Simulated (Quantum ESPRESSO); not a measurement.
## Fields calculation, with input and output: K (part 1 of 2)

- system: K (P-1, 2 atoms in the cell)
- method: Kohn-Sham DFT of a periodic cell, PBEsol with D3(BJ), SG15 PBE 1.2, no spin polarisation (Quantum ESPRESSO 7.5)

The structure derives from an entry of the Crystallography Open Database.

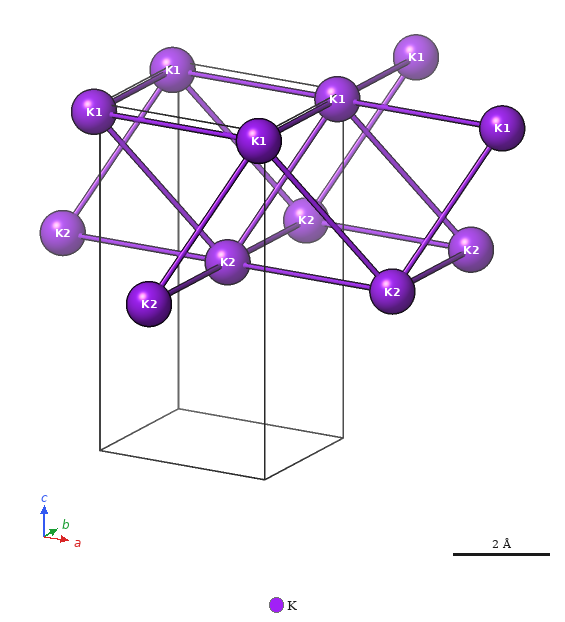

Figure 1. The structure as given in the input (ball-and-stick view of the cell of the calculation, seen slightly off an axis; bonded neighbours outside the cell are drawn too; atoms are numbered from 1 in the order of the input). An atom can appear more than once, as a periodic image. Near neighbours in the periodic cell (some may lie outside the picture): K has 6 K at 4.10 to 4.53 Å.

Input
```
&CONTROL
  calculation = 'scf'
  prefix = 'pwscf'
  outdir = './tmp'
  pseudo_dir = './pseudo'
  tprnfor = .true.
  tstress = .true.
  disk_io = 'low'
/
&SYSTEM
  ibrav = 0
  nat = 2
  ntyp = 1
  ecutwfc = 70
  nbnd = 15
  input_dft = 'pbesol'
  occupations = 'smearing'
  smearing = 'mp'
  degauss = 0.01469973
  vdw_corr = 'grimme-d3'
  dftd3_version = 4
  tot_charge = 1
  nosym = .true.
/
&ELECTRONS
  conv_thr = 4d-10
  electron_maxstep = 120
  mixing_beta = 0.5
  diagonalization = 'rmm-paro'
/
ATOMIC_SPECIES
K     39.0983 K_ONCV_PBE-1.2.upf
CELL_PARAMETERS angstrom
  -2.6180000000    2.6180000000    2.6180000000
   2.6180000000   -2.6180000000    2.6180000000
   5.2360000000    5.2360000000    0.0000000000
ATOMIC_POSITIONS crystal
K      0.9707344300    0.9858119000    0.9750576600
K      0.5292655700    0.5141881000    0.5249423400
K_POINTS automatic
6 6 4 0 0 0
```

File pp_density.in
```
&INPUTPP
  prefix = 'pwscf'
  outdir = './tmp'
  filplot = 'density.dat'
  plot_num = 0
/
&PLOT
  nfile = 1
  filepp(1) = 'density.dat'
  iflag = 3
  output_format = 6
  fileout = 'density.cube'
/
```

File pp_potential.in
```
&INPUTPP
  prefix = 'pwscf'
  outdir = './tmp'
  filplot = 'potential.dat'
  plot_num = 11
/
&PLOT
  nfile = 1
  filepp(1) = 'potential.dat'
  iflag = 3
  output_format = 6
  fileout = 'potential.cube'
/
```

File pp_elf.in
```
&INPUTPP
  prefix = 'pwscf'
  outdir = './tmp'
  filplot = 'elf.dat'
  plot_num = 8
/
&PLOT
  nfile = 1
  filepp(1) = 'elf.dat'
  iflag = 3
  output_format = 6
  fileout = 'elf.cube'
/
```

File pp_potential_ks.in
```
&INPUTPP
  prefix = 'pwscf'
  outdir = './tmp'
  filplot = 'potential_ks.dat'
  plot_num = 1
/
&PLOT
  nfile = 1
  filepp(1) = 'potential_ks.dat'
  iflag = 3
  output_format = 6
  fileout = 'potential_ks.cube'
/
```

Run on 1 thread of AMD EPYC (Zen 4), 16 GiB of memory available, shared host.

Launch command:
```bash
OMP_NUM_THREADS=1 pw.x -in pw.in > pw.out
OMP_NUM_THREADS=1 pp.x -in pp_density.in > pp_density.out
OMP_NUM_THREADS=1 pp.x -in pp_potential.in > pp_potential.out
OMP_NUM_THREADS=1 pp.x -in pp_elf.in > pp_elf.out
OMP_NUM_THREADS=1 pp.x -in pp_potential_ks.in > pp_potential_ks.out
```

Log
```
This program is part of the open-source Quantum ESPRESSO suite
     for quantum simulation of materials; please cite
         "P. Giannozzi et al., J. Phys.:Condens. Matter 21 395502 (2009);
         "P. Giannozzi et al., J. Phys.:Condens. Matter 29 465901 (2017);
         "P. Giannozzi et al., J. Chem. Phys. 152 154105 (2020);
          URL
     in publications or presentations arising from this work. More details at

     IMPORTANT: XC functional enforced from input :
     Exchange-correlation= PBESOL
                           (   1   4  10   8   0   0   0)
     Any further DFT definition will be discarded
     Please, verify this is what you really want

     G-vector sticks info
     --------------------
     sticks:   dense  smooth     PW     G-vecs:    dense   smooth      PW
     Sum        1547    1547    451                76669    76669   12135

     Using Slab Decomposition

     bravais-lattice index     =            0
     lattice parameter (alat)  =       8.5690  a.u.
     unit-cell volume          =     968.7139 (a.u.)^3
     number of atoms/cell      =            2
     number of atomic types    =            1
     number of electrons       =        17.00
     number of Kohn-Sham states=           15
     kinetic-energy cutoff     =      70.0000  Ry
     charge density cutoff     =     280.0000  Ry
     scf convergence threshold =      4.0E-10
     mixing beta               =       0.5000
     number of iterations used =            8  plain     mixing
     Exchange-correlation= PBESOL
                           (   1   4  10   8   0   0   0)

     celldm(1)=   8.568980  celldm(2)=   0.000000  celldm(3)=   0.000000
     celldm(4)=   0.000000  celldm(5)=   0.000000  celldm(6)=   0.000000

     crystal axes: (cart. coord. in units of alat)
               a(1) = (  -0.577350   0.577350   0.577350 )
               a(2) = (   0.577350  -0.577350   0.577350 )
               a(3) = (   1.154701   1.154701   0.000000 )

     reciprocal axes: (cart. coord. in units 2 pi/alat)
               b(1) = ( -0.433013  0.433013  0.866025 )
               b(2) = (  0.433013 -0.433013  0.866025 )
               b(3) = (  0.433013  0.433013  0.000000 )

     PseudoPot. # 1 for K  read from file:
     K_ONCV_PBE-1.2.upf
     Pseudo is Norm-conserving, Zval =  9.0
     Generated using ONCVPSP code by D. R. Hamann
     Using radial grid of  602 points,  6 beta functions with:
                l(1) =   0
                l(2) =   0
                l(3) =   1
                l(4) =   1
                l(5) =   2
                l(6) =   2

     atomic species   valence    mass     pseudopotential
     K                 9.00    39.09830     K ( 1.00)

     No symmetry found

   Cartesian axes

     site n.     atom                  positions (alat units)
         1        K      tau(   1) = (   1.1346046   1.1171946   1.1296126  )
         2        K      tau(   2) = (   0.5974462   0.6148562   0.6024383  )

     --------------------------------------------
     DFT-D3 Dispersion Correction (3-body terms):
     --------------------------------------------
       Reference C6 values for interpolation:

         atom   Coordination number   C6
         K          0.000          9967.00
         K          0.977           676.04

       Values used:

         atom   Coordination number  R0_AB[au]  C6      C8
         K          6.103            4.007    676.04 129074.98
         K          6.103            4.007    676.04 129074.98

         Molecular C6 ( Ry / a.u.^6 ) =      2704.17

     number of k points=    76  Methfessel-Paxton smearing, width (Ry)=  0.0147
                       cart. coord. in units 2pi/alat
        k(    1) = (   0.0000000   0.0000000   0.0000000), wk =   0.0138889
        k(    2) = (   0.1082532   0.1082532   0.0000000), wk =   0.0277778
        k(    3) = (  -0.2165064  -0.2165064   0.0000000), wk =   0.0138889
        k(    4) = (   0.0721688  -0.0721688   0.1443376), wk =   0.0277778
        k(    5) = (   0.1804220   0.0360844   0.1443376), wk =   0.0277778
        k(    6) = (  -0.1443376  -0.2886751   0.1443376), wk =   0.0277778
        k(    7) = (  -0.0360844  -0.1804220   0.1443376), wk =   0.0277778
        k(    8) = (   0.1443376  -0.1443376   0.2886751), wk =   0.0277778
        k(    9) = (   0.2525907  -0.0360844   0.2886751), wk =   0.0277778
        k(   10) = (  -0.0721688  -0.3608439   0.2886751), wk =   0.0277778
        k(   11) = (   0.0360844  -0.2525907   0.2886751), wk =   0.0277778
        k(   12) = (  -0.2165064   0.2165064  -0.4330127), wk =   0.0138889
        k(   13) = (  -0.1082532   0.3247595  -0.4330127), wk =   0.0277778
        k(   14) = (  -0.4330127   0.0000000  -0.4330127), wk =   0.0138889
        k(   15) = (  -0.0721688   0.0721688   0.1443376), wk =   0.0277778
        k(   16) = (   0.0360844   0.1804220   0.1443376), wk =   0.0277778
        k(   17) = (  -0.2886751  -0.1443376   0.1443376), wk =   0.0277778
        k(   18) = (  -0.1804220  -0.0360844   0.1443376), wk =   0.0277778
        k(   19) = (   0.0000000   0.0000000   0.2886751), wk =   0.0277778
        k(   20) = (   0.1082532   0.1082532   0.2886751), wk =   0.0277778
        k(   21) = (  -0.2165064  -0.2165064   0.2886751), wk =   0.0277778
        k(   22) = (  -0.1082532  -0.1082532   0.2886751), wk =   0.0277778
        k(   23) = (   0.0721688  -0.0721688   0.4330127), wk =   0.0277778
        k(   24) = (   0.1804220   0.0360844   0.4330127), wk =   0.0277778
        k(   25) = (  -0.1443376  -0.2886751   0.4330127), wk =   0.0277778
        k(   26) = (  -0.0360844  -0.1804220   0.4330127), wk =   0.0277778
        k(   27) = (  -0.2886751   0.2886751  -0.2886751), wk =   0.0277778
        k(   28) = (  -0.1804220   0.3969283  -0.2886751), wk =   0.0277778
        k(   29) = (  -0.5051815   0.0721688  -0.2886751), wk =   0.0277778
        k(   30) = (  -0.3969283   0.1804220  -0.2886751), wk =   0.0277778
        k(   31) = (  -0.2165064   0.2165064  -0.1443376), wk =   0.0277778
        k(   32) = (  -0.1082532   0.3247595  -0.1443376), wk =   0.0277778
        k(   33) = (  -0.4330127   0.0000000  -0.1443376), wk =   0.0277778
        k(   34) = (  -0.3247595   0.1082532  -0.1443376), wk =   0.0277778
        k(   35) = (  -0.1443376   0.1443376   0.0000000), wk =   0.0277778
        k(   36) = (  -0.0360844   0.2525907   0.0000000), wk =   0.0277778
        k(   37) = (  -0.3608439  -0.0721688   0.0000000), wk =   0.0277778
        k(   38) = (  -0.2525907   0.0360844   0.0000000), wk =   0.0277778
        k(   39) = (  -0.1443376   0.1443376   0.2886751), wk =   0.0277778
        k(   40) = (  -0.0360844   0.2525907   0.2886751), wk =   0.0277778
        k(   41) = (  -0.3608439  -0.0721688   0.2886751), wk =   0.0277778
        k(   42) = (  -0.2525907   0.0360844   0.2886751), wk =   0.0277778
        k(   43) = (  -0.0721688   0.0721688   0.4330127), wk =   0.0277778
        k(   44) = (   0.0360844   0.1804220   0.4330127), wk =   0.0277778
        k(   45) = (  -0.2886751  -0.1443376   0.4330127), wk =   0.0277778
        k(   46) = (  -0.1804220  -0.0360844   0.4330127), wk =   0.0277778
        k(   47) = (   0.0000000   0.0000000   0.5773503), wk =   0.0277778
        k(   48) = (   0.1082532   0.1082532   0.5773503), wk =   0.0277778
        k(   49) = (  -0.2165064  -0.2165064   0.5773503), wk =   0.0277778
        k(   50) = (  -0.1082532  -0.1082532   0.5773503), wk =   0.0277778
        k(   51) = (  -0.3608439   0.3608439  -0.1443376), wk =   0.0277778
        k(   52) = (  -0.2525907   0.4690971  -0.1443376), wk =   0.0277778
        k(   53) = (  -0.5773503   0.1443376  -0.1443376), wk =   0.0277778
        k(   54) = (  -0.4690971   0.2525907  -0.1443376), wk =   0.0277778
        k(   55) = (  -0.2886751   0.2886751  -0.0000000), wk =   0.0277778
        k(   56) = (  -0.1804220   0.3969283  -0.0000000), wk =   0.0277778
        k(   57) = (  -0.5051815   0.0721688  -0.0000000), wk =   0.0277778
        k(   58) = (  -0.3969283   0.1804220  -0.0000000), wk =   0.0277778
        k(   59) = (  -0.2165064   0.2165064   0.1443376), wk =   0.0277778
        k(   60) = (  -0.1082532   0.3247595   0.1443376), wk =   0.0277778
        k(   61) = (  -0.4330127  -0.0000000   0.1443376), wk =   0.0277778
        k(   62) = (  -0.3247595   0.1082532   0.1443376), wk =   0.0277778
        k(   63) = (   0.2165064  -0.2165064  -0.4330127), wk =   0.0138889
        k(   64) = (   0.3247595  -0.1082532  -0.4330127), wk =   0.0277778
        k(   65) = (   0.0000000  -0.4330127  -0.4330127), wk =   0.0138889
        k(   66) = (   0.2886751  -0.2886751  -0.2886751), wk =   0.0277778
        k(   67) = (   0.3969283  -0.1804220  -0.2886751), wk =   0.0277778
        k(   68) = (   0.0721688  -0.5051815  -0.2886751), wk =   0.0277778
        k(   69) = (   0.1804220  -0.3969283  -0.2886751), wk =   0.0277778
        k(   70) = (   0.3608439  -0.3608439  -0.1443376), wk =   0.0277778
        k(   71) = (   0.4690971  -0.2525907  -0.1443376), wk =   0.0277778
        k(   72) = (   0.1443376  -0.5773503  -0.1443376), wk =   0.0277778
        k(   73) = (   0.2525907  -0.4690971  -0.1443376), wk =   0.0277778
        k(   74) = (   0.0000000   0.0000000  -0.8660254), wk =   0.0138889
        k(   75) = (   0.1082532   0.1082532  -0.8660254), wk =   0.0277778
        k(   76) = (  -0.2165064  -0.2165064  -0.8660254), wk =   0.0138889

     Dense  grid:    76669 G-vectors     FFT dimensions: (  45,  45,  75)

     Initial potential from superposition of free atoms

     starting charge      17.4703, renormalised to      17.0000
     Starting wfcs are random

     Self-consistent Calculation

     iteration #  1     ecut=    70.00 Ry     beta= 0.50
     ParO style diagonalization
     ethr =  1.00E-02,  avg # of iterations = 14.1

     Threshold (ethr) on eigenvalues was too large:
     Diagonalizing with lowered threshold

     ParO style diagonalization
     ethr =  3.89E-04,  avg # of iterations =  3.9

     total energy              =    -113.54586203 Ry
     estimated scf accuracy    <       0.06645669 Ry

     iteration #  2     ecut=    70.00 Ry     beta= 0.50
     RMM-DIIS diagonalization
     ethr =  3.91E-04,  avg # of iterations =  2.9

     total energy              =    -113.55409711 Ry
     estimated scf accuracy    <       0.00387558 Ry

     iteration #  3     ecut=    70.00 Ry     beta= 0.50
     RMM-DIIS diagonalization
     ethr =  2.28E-05,  avg # of iterations =  4.0

     total energy              =    -113.55492245 Ry
     estimated scf accuracy    <       0.00040825 Ry

     iteration #  4     ecut=    70.00 Ry     beta= 0.50
     RMM-DIIS diagonalization
     ethr =  2.40E-06,  avg # of iterations =  3.5

     total energy              =    -113.55493633 Ry
     estimated scf accuracy    <       0.00007366 Ry

     iteration #  5     ecut=    70.00 Ry     beta= 0.50
     RMM-DIIS diagonalization
     ethr =  4.33E-07,  avg # of iterations =  3.4

     total energy              =    -113.55494738 Ry
     estimated scf accuracy    <       0.00000118 Ry

     iteration #  6     ecut=    70.00 Ry     beta= 0.50
     ParO style diagonalization
     ethr =  6.94E-09,  avg # of iterations = 14.2

     total energy              =    -113.55495234 Ry
     estimated scf accuracy    <       0.00000066 Ry

     iteration #  7     ecut=    70.00 Ry     beta= 0.50
     RMM-DIIS diagonalization
     ethr =  3.86E-09,  avg # of iterations =  3.1

     total energy              =    -113.55495249 Ry
     estimated scf accuracy    <       0.00000002 Ry

     iteration #  8     ecut=    70.00 Ry     beta= 0.50
     RMM-DIIS diagonalization
     ethr =  1.43E-10,  avg # of iterations =  2.8

     total energy              =    -113.55495248 Ry
     estimated scf accuracy    <       0.00000001 Ry

     iteration #  9     ecut=    70.00 Ry     beta= 0.50
     RMM-DIIS diagonalization
     ethr =  6.89E-11,  avg # of iterations =  3.1
```

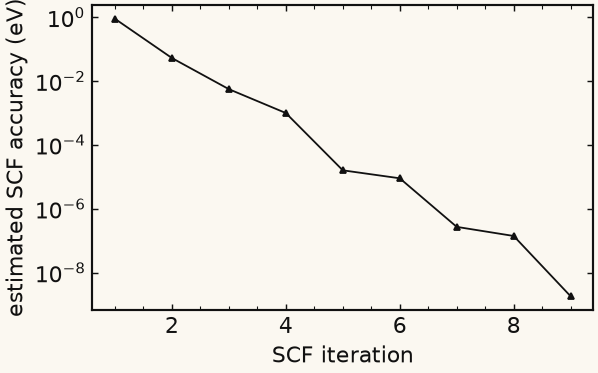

Figure 2. Convergence of the self-consistent field: estimated SCF accuracy against the iteration. The field takes 9 iterations in all.

```
     End of self-consistent calculation

          k = 0.0000 0.0000 0.0000 (  9543 PWs)   bands (ev):

   -29.9635 -29.9566 -13.4698 -13.4150 -13.3860 -13.3858 -13.3848 -13.3803
     0.3597   2.9639   3.3237   5.5512   6.5793   6.6465   6.7018

          k = 0.1083 0.1083 0.0000 (  9611 PWs)   bands (ev):

   -29.9631 -29.9570 -13.4622 -13.4128 -13.3924 -13.3859 -13.3848 -13.3840
     0.5486   2.0487   4.3003   5.6443   6.4055   6.4483   6.7648

          k =-0.2165-0.2165 0.0000 (  9578 PWs)   bands (ev):

   -29.9626 -29.9575 -13.4524 -13.4084 -13.4042 -13.3868 -13.3858 -13.3848
     0.9534   1.3363   5.1294   5.7919   5.7954   6.2091   6.9992

          k = 0.0722-0.0722 0.1443 (  9589 PWs)   bands (ev):

   -29.9626 -29.9565 -13.4652 -13.4224 -13.3983 -13.3909 -13.3866 -13.3824
     0.6226   3.2299   3.4431   5.1010   6.2709   6.3492   6.8486

          k = 0.1804 0.0361 0.1443 (  9599 PWs)   bands (ev):

   -29.9622 -29.9568 -13.4585 -13.4261 -13.3979 -13.3908 -13.3873 -13.3854
     0.8073   2.2792   4.4168   5.2179   5.9683   6.2504   6.8857

          k =-0.1443-0.2887 0.1443 (  9592 PWs)   bands (ev):

   -29.9618 -29.9573 -13.4541 -13.4257 -13.3973 -13.3934 -13.3901 -13.3856
     1.2038   1.5786   5.0803   5.4583   5.5842   5.8924   7.0148

          k =-0.0361-0.1804 0.1443 (  9599 PWs)   bands (ev):

   -29.9622 -29.9568 -13.4621 -13.4182 -13.4022 -13.3918 -13.3898 -13.3818
     0.8072   2.2810   4.3970   5.2162   5.9866   6.1937   6.9696

          k = 0.1443-0.1443 0.2887 (  9580 PWs)   bands (ev):

   -29.9604 -29.9564 -13.4592 -13.4401 -13.4192 -13.3999 -13.3881 -13.3867
     1.3750   3.7555   3.8132   4.0874   5.3801   5.6675   6.8512

          k = 0.2526-0.0361 0.2887 (  9590 PWs)   bands (ev):

   -29.9601 -29.9566 -13.4589 -13.4471 -13.4150 -13.4004 -13.3880 -13.3838
     1.5447   2.9160   3.9278   4.8496   5.0130   5.8531   6.9441

          k =-0.0722-0.3608 0.2887 (  9582 PWs)   bands (ev):

   -29.9599 -29.9569 -13.4636 -13.4484 -13.4096 -13.4026 -13.3852 -13.3838
     1.9086   2.2642   4.1524   4.5228   5.4844   5.7371   7.1498

          k = 0.0361-0.2526 0.2887 (  9590 PWs)   bands (ev):

   -29.9602 -29.9566 -13.4646 -13.4407 -13.4144 -13.4016 -13.3895 -13.3825
     1.5446   2.9186   3.9229   4.8398   5.0168   5.8127   6.9386

          k =-0.2165 0.2165-0.4330 (  9598 PWs)   bands (ev):

   -29.9590 -29.9566 -13.4622 -13.4499 -13.4197 -13.4072 -13.3889 -13.3888
     2.5032   2.5213   4.3996   4.4764   4.8925   4.9549   6.9676

          k =-0.1083 0.3248-0.4330 (  9568 PWs)   bands (ev):

   -29.9589 -29.9568 -13.4674 -13.4551 -13.4153 -13.4071 -13.3869 -13.3848
     2.6434   2.6522   3.8281   3.8741   5.3413   5.4432   6.9379

          k =-0.4330 0.0000-0.4330 (  9580 PWs)   bands (ev):

   -29.9587 -29.9569 -13.4717 -13.4597 -13.4114 -13.4081 -13.3832 -13.3826
     2.8942   2.9038   3.3665   3.3763   5.5698   5.6284   7.1477

          k =-0.0722 0.0722 0.1443 (  9589 PWs)   bands (ev):

   -29.9626 -29.9565 -13.4653 -13.4219 -13.3982 -13.3911 -13.3871 -13.3820
     0.6225   3.2297   3.4427   5.1007   6.2915   6.3443   6.7869

          k = 0.0361 0.1804 0.1443 (  9599 PWs)   bands (ev):

   -29.9622 -29.9568 -13.4586 -13.4254 -13.3980 -13.3911 -13.3868 -13.3858
     0.8072   2.2791   4.4203   5.2091   5.9888   6.2377   6.8378

          k =-0.2887-0.1443 0.1443 (  9592 PWs)   bands (ev):

   -29.9618 -29.9573 -13.4540 -13.4252 -13.3970 -13.3937 -13.3907 -13.3855
     1.2037   1.5785   5.0851   5.4525   5.5770   5.8991   7.0460

          k =-0.1804-0.0361 0.1443 (  9599 PWs)   bands (ev):

   -29.9622 -29.9568 -13.4621 -13.4178 -13.4017 -13.3916 -13.3910 -13.3816
     0.8070   2.2805   4.3969   5.2174   5.9535   6.2325   6.9869

          k = 0.0000 0.0000 0.2887 (  9613 PWs)   bands (ev):

   -29.9611 -29.9567 -13.4584 -13.4271 -13.4035 -13.4008 -13.3967 -13.3874
     1.0479   3.6230   3.6558   4.5500   5.9749   6.2015   6.2410

          k = 0.1083 0.1083 0.2887 (  9606 PWs)   bands (ev):

   -29.9608 -29.9570 -13.4564 -13.4356 -13.4029 -13.3972 -13.3963 -13.3856
     1.2254   2.6486   4.5465   4.6365   5.5462   5.9065   6.5340

          k =-0.2165-0.2165 0.2887 (  9596 PWs)   bands (ev):

   -29.9605 -29.9573 -13.4587 -13.4382 -13.4021 -13.3980 -13.3914 -13.3857
     1.6071   1.9714   4.7791   5.0742   5.2093   5.4643   7.1354

          k =-0.1083-0.1083 0.2887 (  9606 PWs)   bands (ev):

   -29.9608 -29.9570 -13.4614 -13.4282 -13.4028 -13.4002 -13.3973 -13.3841
     1.2251   2.6526   4.5151   4.6316   5.5578   5.8695   6.6830

          k = 0.0722-0.0722 0.4330 (  9586 PWs)   bands (ev):

   -29.9591 -29.9566 -13.4564 -13.4390 -13.4176 -13.4122 -13.3984 -13.3933
     1.9241   3.5361   4.1135   4.2732   5.1482   5.7100   5.9070

          k = 0.1804 0.0361 0.4330 (  9587 PWs)   bands (ev):

   -29.9589 -29.9567 -13.4608 -13.4456 -13.4155 -13.4118 -13.3946 -13.3886
     2.0843   3.3706   3.6549   4.6234   4.7862   5.7848   6.3510

          k =-0.1443-0.2887 0.4330 (  9574 PWs)   bands (ev):

   -29.9588 -29.9569 -13.4652 -13.4503 -13.4155 -13.4106 -13.3892 -13.3858
     2.4235   2.7733   3.8746   4.2480   5.0696   5.3753   7.0108

          k =-0.0361-0.1804 0.4330 (  9587 PWs)   bands (ev):

   -29.9590 -29.9567 -13.4617 -13.4445 -13.4181 -13.4090 -13.3947 -13.3889
     2.0840   3.3783   3.6536   4.6095   4.7928   5.7487   6.4651

          k =-0.2887 0.2887-0.2887 (  9573 PWs)   bands (ev):

   -29.9591 -29.9556 -13.4602 -13.4475 -13.4278 -13.4076 -13.3974 -13.3911
     2.3009   3.1084   4.2591   4.7408   4.8146   4.9962   6.6508

          k =-0.1804 0.3969-0.2887 (  9581 PWs)   bands (ev):
```

The Quantum ESPRESSO run behind this (2 atoms in its input) took 3.3 min (wall time) on one thread of AMD EPYC 9R14 (Zen 4). The machine was shared with other jobs.
